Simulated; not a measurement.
# SrO (Fm-3m): P_O, q = +1, part 2 of 2

How does the lattice of SrO (Fm-3m) respond to P_O at charge +1, and which states lie at the filling edge? The model is a cell of 54 host atoms with 1 O taken out and 1 P put in.

Plane-wave PAW DFT, r2SCAN; relaxation and single points of a defect supercell at fixed charge in a uniform background.

So far: Set-up; Geometry, r2SCAN.

### 2. Geometry, r2SCAN (continued)

Level of this step: plane-wave PAW DFT, r2SCAN; relaxation of all atoms of a defect supercell at fixed charge in a uniform background; PAW set soft_1.

Step by step:

```tsv
step	energy less that of the first step (eV)	largest force component (eV/Å)
1	0.0000	3.9586
2	-2.5685	0.8266
3	-2.8418	0.2539
4	-2.8536	0.1490
5	-2.8728	0.0516
6	-2.8745	0.0275
7	-2.8745	0.0346
8	-2.8753	0.0108
```

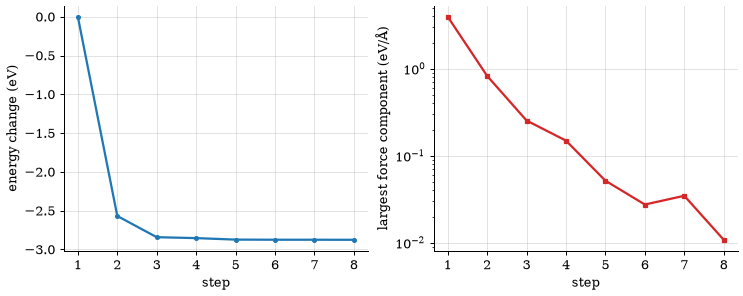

Energy and largest force along the relaxation.

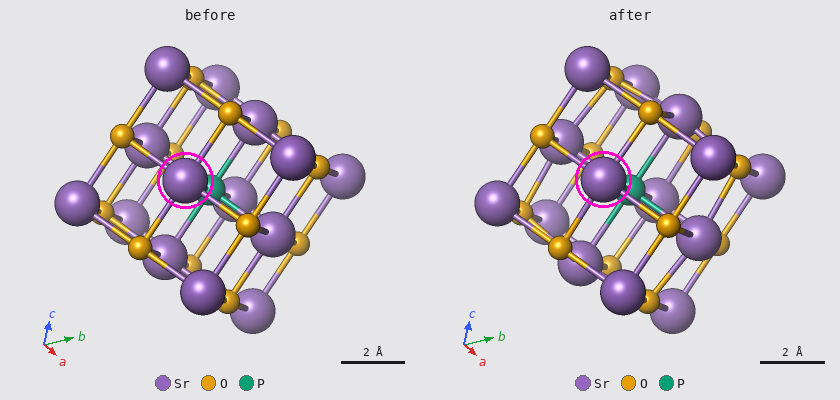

Before and after: the atoms that start within 5 Å of the centre. Sr45, which moves most, is ringed if it is among them.

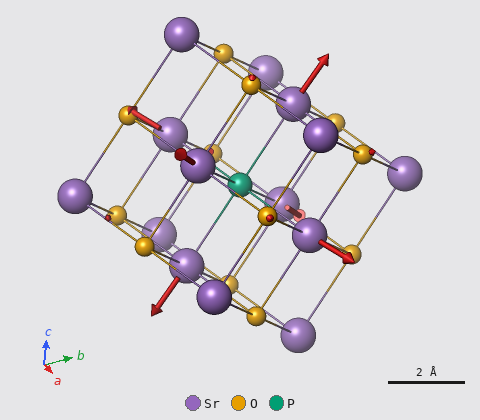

Displacements in the relaxation from the typed sites near the centre, exaggerated, the mean shift taken out; the longest in the cell stands for 0.24 Å.

The atoms that moved most (Å, from the sites as typed, ahead of the random displacement, the mean shift of all atoms taken out):

```tsv
atom	dx	dy	dz	length
Sr45	0.018	0.238	0.018	0.240
Sr49	0.018	0.019	0.238	0.240
Sr31	-0.018	-0.238	-0.018	0.239
Sr43	-0.238	-0.019	-0.018	0.239
Sr33	0.238	0.019	0.018	0.239
Sr27	-0.018	-0.019	-0.237	0.239
O12	-0.006	0.046	-0.005	0.047
O20	0.005	-0.046	0.005	0.047
```

The largest force component ends at 0.0108 eV/Å, within the tolerance of 0.02 eV/Å. The energy fell by 2.88 eV, counted from the randomly displaced start.

Neighbours of P52 at the end:

```tsv
atom	distance (Å)
Sr43	2.818
Sr49	2.818
Sr33	2.818
Sr27	2.818
Sr31	2.818
Sr45	2.818
O14	3.638
O38	3.639
O36	3.639
O10	3.639
O48	3.639
O22	3.640
O40	3.681
O46	3.681
O16	3.682
O34	3.682
```

### 3. Levels and charges at this geometry

The relaxed structure is kept and the sampling changed to a 2×2×2 shifted mesh. This run also reports how far each state near the gap is spread, and the spin density at the nuclei.

The sampling is now a 2×2×2 shifted mesh.

qp1_M2.point/input.yaml

```yaml
crystal:
  checkpoint: "../qp1_M2.relax.run"
  host: checkpoint
total_charge: 1
basis:
  ecutwfc: 500
  xc_grid: 2
hamiltonian:
  xc: r2scan
  pseudopotentials: { kind: paw, paw: { folder: soft_1 } }
kpoints:
  mp_grid: { grid: [2, 2, 2], shift: [0.5, 0.5, 0.5] }
magnetization:
  spin_polarized: true
  initial_magnetization: 2
  spin_locking: { lock_magnetization: hard }
scf:
  occupations: { method: fermi_dirac, width: 0.01 }
  max_iter: 100
output:
  forces: true
  eigenvalues: true
  charged_corrections:
    epsilon: 3.86
    static_epsilon: 21.43
    defect_position: [0.666667, 0.666667, 0.333333]
  eigenstates: { localisation: true }
  populations: true
  efg: {}
checkpoint:
  read: "../qp1_M2.relax.run"
  write: "../qp1_M2.point.run"
  compress: false
  write_wavefunctions: false
  write_every: 100000
```

On the command line:

```bash
$ dft run input.yaml --threads 4 --pin off --max-ram 15073MiB --backend cpu --events-out ev --progress --plain --runs-dir out
```

Numbers of over 12 decimals in the logs are rounded to 6 here.

Log:

```text
[...]
crystal.checkpoint: the structure is that of <dir>, a `relax` run, at its step 8: its result, under r2scan at a charge of 1 e; 54 atoms read, 0 with a starting moment; crystal.structure_sha256 for this input is
Sr: output.efg is read without spin–orbit coupling, which moves field gradients at and beside such atoms by some per cent and up to a factor of two; PAW files take it under magnetization.noncollinear and magnetization.spin_orbit
[...]
Crystal: 54 atoms, lattice volume = 927.516 Å³
Basis set: ecut = 500 eV, 23505 PW (Γ), exchange–correlation on 160×160×160 points (8 copies of the dense FFT grid, shifted against one another)
Bands: 270, of which v1, the nominal top of the filled ones, is band 215 counted from 1 (214 counted from 0)
Symmetry: 1 space group operations
[...]
k-points: 4 of 8 (time reversal used)
[...]
Stability of the state it starts from, as read at its close in the collinear treatment: not read, because the mixer in use, unlike msr1, does not test its closes by its own steps (another_mixer); its run was given moments
Starting moments: Σ|m| = 2 μB on 54 of 54 sites; this step starts from the density that it was given
[...]
SCF iter  14: F=-111625.822257 eV  HF=-111625.822257 eV  |F-HF|=1.67e-9  |Δ(HF+E_count)|=   4.50e-8  Δρ=6.02e-7 (↑2.82e-7 ↓6.02e-7)  dr2=4.50e-9  dr2_τ=3.48e-11  dr2_m=4.53e-10  M=2.000 μB ∫|m|=2.178 μB  ethr=2.89e-12  ⟨swp⟩=6.0  Hψ=8708  notcnv=0
SCF 1 converged in 14 iterations: F = -111625.822257 eV  dr2 = 4.50e-9
[...]
this state was not tested for a lower state beside it, because the mixer in use, unlike msr1, does not test its closes by its own steps (another_mixer; see scf.mixing.algorithm and scf.lower_state_search)
SCF converged after 14 iterations
Magnetization: 2.0000 μB (216.0000 up, 214.0000 down)
Absolute magnetization: 2.1763 μB (∫|ρ↑−ρ↓|, with the PAW one-centre terms)
[...]
Per-site moments (μB) at R_I (Å): [(0.000314481, 1.059193), (0.029747, 0.984347), (0.000313961, 1.059288), [... 51 left out ...]
Free energy (F): -111625.822257 eV
[...]
Internal energy: -111625.822257 eV  (E = F + TS)
E sigma→0 (E₀):  -111625.822257 eV
Fermi energy:    8.311612 (↑ 9.690487, ↓ 8.311612) eV
[...]
--- Forces (eV/Å), atoms counted from 1 ---
  atom   1  Sr     0.00799272     0.01037256    -0.00146727
  atom   2  O      0.02079415     0.01953470     0.00993401
  [... 7 atoms left out ...]
  atom  10  O      0.01396716    -0.01736177     0.00030620
  [... 3 atoms left out ...]
  atom  14  O      0.01376359    -0.00005806    -0.01299112
  [... 12 atoms left out ...]
  atom  27  Sr     0.02035360     0.02309366    -0.01572147
  [... 3 atoms left out ...]
  atom  31  Sr     0.02005469    -0.02662518     0.02050684
  [... 1 atom left out ...]
  atom  33  Sr     0.01784239    -0.02288062    -0.01927517
  [... 4 atoms left out ...]
  atom  38  O     -0.00036651     0.01817937    -0.01317772
  [... 4 atoms left out ...]
  atom  43  Sr    -0.01731225     0.02238195     0.01950982
  [... 1 atom left out ...]
  atom  45  Sr    -0.02049911     0.02666222    -0.01934689
  [... 3 atoms left out ...]
  atom  49  Sr    -0.02000790    -0.02298784     0.01508774
  [... 2 atoms left out ...]
  atom  52  P      0.00033162     0.00017743     0.00109413
  [... 2 atoms left out ...]
  max |Σ_I F_I| component: 8.79e-3 eV/Å
--- PAW observables at the nuclei: V_zz in 10²¹ V/m², potentials from the cell's mean, atoms counted from 1 ---
  [... 18 lines on atoms farther from the defect left out ...]
  atom  10  O  V_zz =    +0.969619   η = 0.5754   by run symmetry: allowed
            electrostatic potential = -626.013006 V   contact ρ = 2155.922189 e/Å³   contact ρ_s (e/Å³): all electrons +0.059311, valence +0.115963
  [... 6 lines on atoms farther from the defect left out ...]
  atom  14  O  V_zz =    +0.972915   η = 0.5764   by run symmetry: allowed
[...]
atom  27  Sr V_zz =    -1.396846   η = 0.2449   by run symmetry: allowed
[...]
atom  31  Sr V_zz =    -1.526740   η = 0.1772   by run symmetry: allowed
[...]
atom  33  Sr V_zz =    -1.398043   η = 0.2401   by run symmetry: allowed
[...]
atom  38  O  V_zz =    +0.971577   η = 0.5787   by run symmetry: allowed
[...]
atom  43  Sr V_zz =    -1.396351   η = 0.2360   by run symmetry: allowed
[...]
atom  45  Sr V_zz =    -1.525379   η = 0.1745   by run symmetry: allowed
[...]
atom  49  Sr V_zz =    -1.400436   η = 0.2413   by run symmetry: allowed
[...]
atom  52  P  V_zz =   -19.938018   η = 0.0005   by run symmetry: allowed
[...]
--- Charged-cell corrections in eV (Makov–Payne, q = +1.000 e, ε = 3.860 of the electrons, 21.430 with the ions) ---
[...]
E_corr1          = +0.552417  (monopole, q²α_M/2εL)
  F Makov-Payne    = n/a  (the rows are of the electrons' constant alone; dft place-levels tells what screens the charge)
[...]
--- Band table (eV; the first three rows and the last of 8) ---
[...]
[... further k-points left out ...]
--- Löwdin populations: 54 sites ---
  site symbol       q [e]    m [muB]
     0     Sr      8.3281    -0.0002
     1      O      7.3669     0.0313
  [... 7 atoms left out ...]
     9      O      7.3544     0.0349
  [... 3 atoms left out ...]
    13      O      7.3545     0.0349
  [... 12 atoms left out ...]
    26     Sr      8.3255     0.0060
  [... 3 atoms left out ...]
    30     Sr      8.3260     0.0055
  [... 1 atom left out ...]
    32     Sr      8.3256     0.0060
  [... 4 atoms left out ...]
    37      O      7.3544     0.0350
  [... 4 atoms left out ...]
    42     Sr      8.3256     0.0060
  [... 1 atom left out ...]
    44     Sr      8.3261     0.0055
  [... 3 atoms left out ...]
    48     Sr      8.3255     0.0060
  [... 2 atoms left out ...]
    51      P      5.9173     1.5234
  [... 2 atoms left out ...]
  spilling = 0.017960 (of n_electrons = 430.000000)
```

It took 7.7 min on 4 threads of Intel Xeon Platinum 8175M at 2.50GHz (Skylake/Cascade Lake), shared host; peak memory 6.4 GiB.

Under r2SCAN at a 2×2×2 shifted mesh the largest force component on this structure is 0.03 eV/Å.

From eigenstates.tsv, first k-point; energies on the run's zero. The participation number counts the atoms that a state is spread over, of 54; bands count from 0.

```tsv
spin	band	energy (eV)	occupation	participation	largest share on	share
down	208	7.516	1.00	18.0	O4	0.09
down	209	7.518	1.00	19.7	O32	0.09
down	210	7.518	1.00	20.5	O6	0.08
down	211	7.590	1.00	18.4	O28	0.08
down	212	7.591	1.00	18.4	O18	0.07
down	213	8.034	1.00	3.8	P52	0.50
down	214	8.678	0.00	2.8	P52	0.59
down	215	8.678	0.00	2.8	P52	0.59
down	216	11.855	0.00	49.1	Sr27	0.03
down	217	11.855	0.00	49.1	Sr31	0.03
down	218	11.940	0.00	47.2	P52	0.04
up	210	7.504	1.00	18.3	O32	0.09
up	211	7.505	1.00	17.4	O4	0.10
up	212	7.505	1.00	19.6	O18	0.08
up	213	7.591	1.00	21.6	O28	0.07
up	214	7.592	1.00	21.5	O28	0.07
up	215	7.774	1.00	5.1	P52	0.42
up	216	11.799	0.00	46.8	P52	0.04
up	217	11.800	0.00	46.9	P52	0.04
up	218	11.910	0.00	45.4	P52	0.05
up	219	12.254	0.00	46.9	P52	0.04
up	220	12.254	0.00	46.9	P52	0.04
```

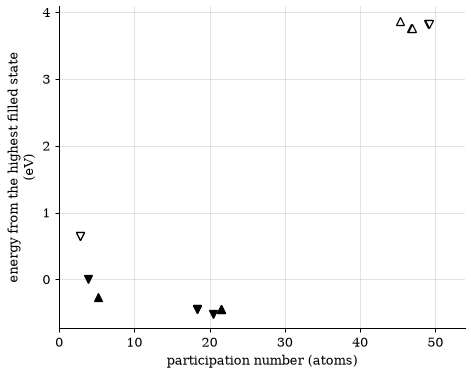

States next to the filling edge at the first k-point: energy against spread. Filled marks are occupied, open marks empty; triangles up and down are the spins.

Under r2SCAN at the first k-point of a 2×2×2 shifted mesh, the highest filled state is spin down, spread over 4 of 54 atoms, and the lowest empty one, 0.64 eV above it, is spin down, spread over 3 of 54 atoms.

Valence electrons by atom (Löwdin), nearest atoms first, with the excess over far atoms of the same element, which can also hold differences between inequivalent host sites (the log counts sites from 0):

```tsv
atom	distance from the centre (Å)	electrons	excess
P52	0.00	5.917	-
Sr43	2.81	8.326	-0.002
Sr31	2.82	8.326	-0.001
Sr49	2.82	8.326	-0.002
Sr27	2.82	8.326	-0.002
Sr45	2.82	8.326	-0.001
Sr33	2.82	8.326	-0.002
O14	3.64	7.354	-0.015
```

The largest moments in the atoms' spheres: P52 1.00, O38 0.03, O10 0.03, O22 0.03, O14 0.03, O48 0.03 μB.

Isotropic hyperfine couplings from the contact spin densities (Fermi contact term with core polarisation, no dipolar part), the largest:

```tsv
atom	isotope	distance from the centre (Å)	contact spin density (e/Å³)	A (MHz)
P52	31P	0.00	0.485	65.1
Sr27	87Sr	2.82	0.208	-3.0
Sr49	87Sr	2.82	0.207	-3.0
Sr33	87Sr	2.82	0.207	-3.0
Sr43	87Sr	2.81	0.206	-3.0
O38	17O	3.64	0.0594	-2.7
O10	17O	3.64	0.0593	-2.7
O14	17O	3.64	0.0593	-2.7
O22	17O	3.64	0.0592	-2.7
O48	17O	3.64	0.0592	-2.7
```

From the caveats of place-levels on the r2SCAN run of this state at a 2×2×2 shifted mesh, each cut to its opening words:

- charge +1 (2 μB): it parts from the run at its places by a charge that spreads by about 1.6 Å along one vector (1.5 Å or more is wide), by its potential at epsilon 3.86, taken [...]
- charge +1 (2 μB): its alignment with the host at atomic sites is doubtful: the cell is too small to show whether the defect's potential has decayed: take a larger one
- charge +1 (2 μB): flagged: stability check not made

### 4. What came out

```yaml
charge: +1
total_moment: 2.00 μB, locked in the input
energy_gained_in_the_first_finished_relaxation_of_this_state_as_set_up: 2.88 eV, from the randomly displaced start
largest_displacement_from_the_ideal_sites: 0.24 Å
neighbours_of_p52: Sr 2.82, Sr 2.82, Sr 2.82, Sr 2.82, Sr 2.82, Sr 2.82 Å
correction_by_place_levels_image_charge_and_alignment_r2scan: 0.26 eV
move_of_p52_off_its_site: 0.00 Å
highest_filled_state_at_the_first_k_point: spin down, spread over 4 of 54 atoms
lowest_empty_state_at_the_first_k_point: 0.64 eV above it, spin down, spread over 3 of 54 atoms
largest_moment_in_an_atom_s_sphere: 1.00 μB on P52
largest_contact_hyperfine_coupling: 65 MHz (31P, P52)
```

At charge +1 the cell relaxes by 2.88 eV from its start (a figure that depends in part on that start) in its first finished relaxation; after the last one (r2SCAN) atoms stand up to 0.24 Å from the ideal sites; at the first k-point the highest filled state is spread over 4 of 54 atoms and the lowest empty one lies 0.64 eV above it. place-levels (r2SCAN) holds charge +1 at 2 μB (lowest) and 0 μB (0.56 eV over the lowest), and puts (+1/0) at 0.75 eV above the valence top, with a gap of 3.80 eV. The energy fell by 2.875 eV from the randomly displaced start; against the sites as typed, Sr45 ends farthest off, by 0.24 Å, once the mean shift is taken out. Against a neutral run at the same places, place-levels reads the difference in charge as wide (1.64 Å where it is widest against the cell, wide from 1.55 Å); the carrier so read can be that of either run. What this leaves open: r2SCAN makes the gap too small and tends to spread out bound carriers.

[Logs are printed without paths, hosts, clocks, repeated set-up lines and the standing remarks that a program may print on its own settings, such as how far it seeks lower states.]

[Hosts, paths, dates, database ids (printed as entryN), source tags and the programs' standing remarks are cut or masked in the printed files.]

[A defect's name tells the site on which it was built; relaxed atoms can leave that site.]

[For some hosts the program warned that the k-mesh of the response run may be too coarse for force constants and the static dielectric constant; such warnings are not shown here.]
